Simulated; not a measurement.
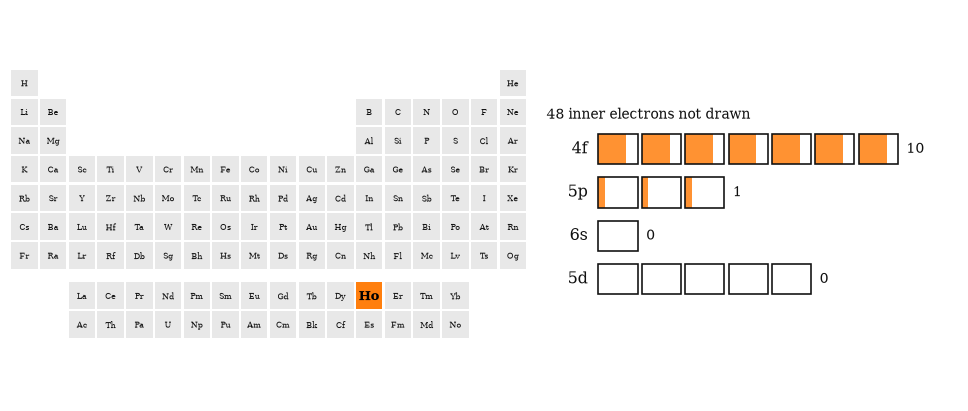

Figure 1. Left, the place of holmium in the periodic table; right, the outer shells as the input fills them: a box for each of the 2l + 1 orbitals, shaded by the share of the shell that is filled, with the electron count at the right.

## Atomic calculation, with input and output: Ho⁸⁺

- system: the holmium ion Ho⁸⁺ in the configuration [Kr] 4d10 4f10 5s2 5p1.
- method: non-relativistic Kohn-Sham, LDA (Slater exchange, Perdew-Wang correlation), spin-unpolarised, spherical densities, point nucleus (the in-house radial solver)

### Results in brief

| quantity | value |
| --- | --- |
| outcome | converged |
| total energy | −12043.4013 hartree |
| kinetic energy | 12038.7581 hartree |
| electron–nucleus energy | −28376.7169 hartree |
| Hartree energy | 4542.4016 hartree |
| exchange–correlation energy | −247.844152 hartree |
| radius at density 0.001 e/bohr³ | 2.56 bohr |
| SCF iterations | 15 |
| hardware | 1 CPU thread, shared host |

### Remarks

Relativity is left out, which matters for an atom this heavy.

### The input
```
Z 67
configuration [Kr] 4d10 4f10 5s2 5p1 6s0 5d0
relativity non-relativistic
functional lda,pw
spin unpolarised
nucleus point
```

Energies in input and log are in hartree, lengths in bohr.

### Log
```
1s      1   2.0000       -1906.65413728
2s      1   2.0000        -310.27743588
2p      1   6.0000        -296.24958290
3s      1   2.0000         -72.27545057
3p      1   6.0000         -65.92913257
3d      1  10.0000         -54.06344160
4s      1   2.0000         -17.44053003
4p      1   6.0000         -14.90740302
4d      1  10.0000         -10.34766037
4f      1  10.0000          -4.62811651
5s      1   2.0000          -5.55138210
5p      1   1.0000          -4.75993455
6s      1   0.0000          -2.68027231
5d      1   0.0000          -3.46884601
Etot -12043.401303120854
Ekin 12038.75811739345
Encl -28376.716858733194
Eh 4542.401590159073
Exc -247.84415194018482
err 1.2028647084291578e-09
it 15
```

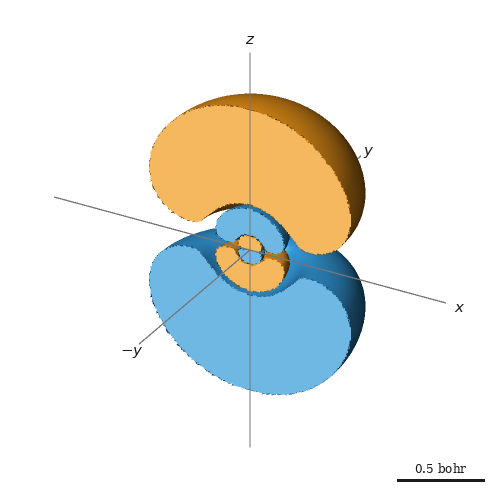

Figure 2. The 4p(z) orbital. The surface of constant |ψ| that holds about 90 % of the electron is drawn, orange where ψ is positive and blue where it is negative, with the half in front of the xz plane cut away and the cut face painted. The radial function comes from the spherical calculation and is multiplied by a real spherical harmonic; the overall sign is chosen so that the largest lobe of P(r) is positive. It has the nodal plane xy and 2 radial nodes, at r = 0.0948 and 0.282 bohr. The outermost maximum of P² lies at 0.521 bohr, ⟨r⟩ = 0.567 bohr, 90 % of the charge lies within 0.824 bohr, and the eigenvalue is −405.7 eV, with 6 electrons in the shell.

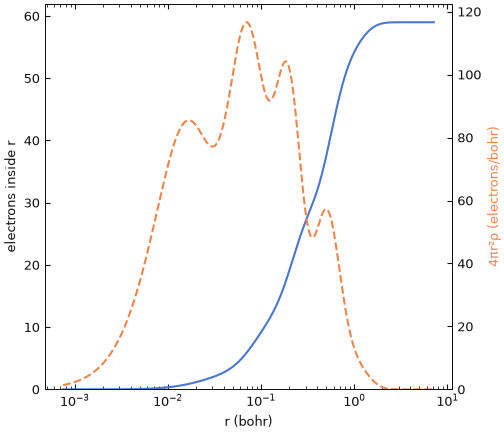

Figure 3. The number of electrons inside radius r (solid) and the radial density 4πr²ρ (dashed). The count levels off at 59 electrons. Half of them lie within 0.350 bohr, 90 % within 0.925 bohr and 99 % within 1.69 bohr. The radial density has minima at 0.0301, 0.124 and 0.357 bohr, where the count stands at 2.0, 11.5 and 29.8; these part the shells that the density resolves.

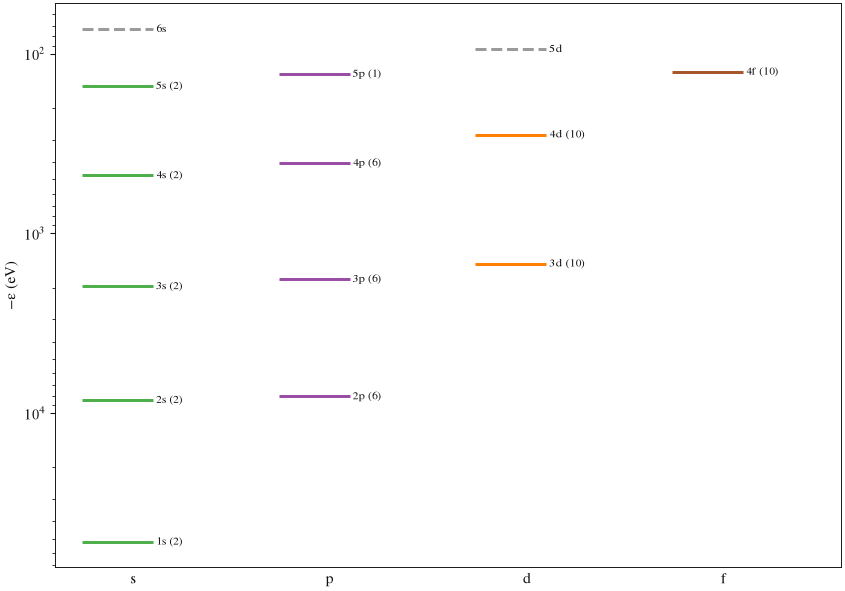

Figure 4. The occupied levels and a few empty ones, on a logarithmic scale of binding energy, are drawn by angular momentum (occupations in brackets, empty levels dashed). The highest occupied level is 4f at −125.9 eV. The highest 5 occupied levels, from the top down, are 4f (−125.9 eV), 5p (−129.5 eV), 5s (−151.1 eV), 4d (−281.6 eV), 4p (−405.7 eV). The lowest empty level drawn is 5d at −94.4 eV.

The run behind this took 0.13 s of wall time on one thread (processor not recorded).
